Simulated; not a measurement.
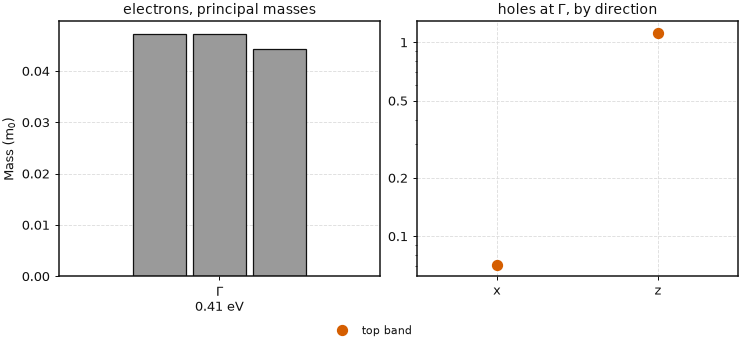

Effective masses at the band extrema of wurtzite CdTe, space group P6_3mc (No. 186), 4 atoms in the cell, in a cell relaxed beforehand (a = 4.585 Å, c = 7.518 Å (hexagonal axes)), in units of the free-electron mass, from finite differences of the levels. Left, the three principal masses of each conduction valley, with its energy above the valence top; right, the masses of the band at the valence top. Each mass comes from the mean inverse mass of a pair of spin states, which spin-orbit coupling splits away from the extremum where the crystal has no centre of inversion.

Computed with an electronic-structure code: PBEsol, all-electron LAPW, spin-orbit coupling, no magnetisation, 6×6×4 k mesh, fixed occupations.

Q: What are the masses of the lowest valley?

A: It lies at Γ, 0.41 eV above the valence top, with one mass of 0.0442 and two of 0.0473. Its 1 equivalent valley gives a density-of-states mass N^(2/3) (m1 m2 m3)^(1/3) = 0.0463.

Q: How do the hole masses depend on direction?

A: Along x (in the plane) 0.0714; along z (along c) 1.12.

Not shown: a further valence band at Γ, 0.050 eV under the top.

LDA, GGA and most meta-GGA functionals understate gaps. The usual form of CdTe is zincblende. An understated gap makes light masses too light.

Cost: a run of the calculation behind this (4 atoms in its input) took 2.4 min on one thread of Intel Xeon 6975P-C (Granite Rapids), with a peak memory of 1 GiB. The command was `dft run input.yaml --threads 1 --pin off --max-ram 3072MiB --backend cpu --events-out ev --progress --plain --runs-dir out`. The host was shared, and the program was a development build.
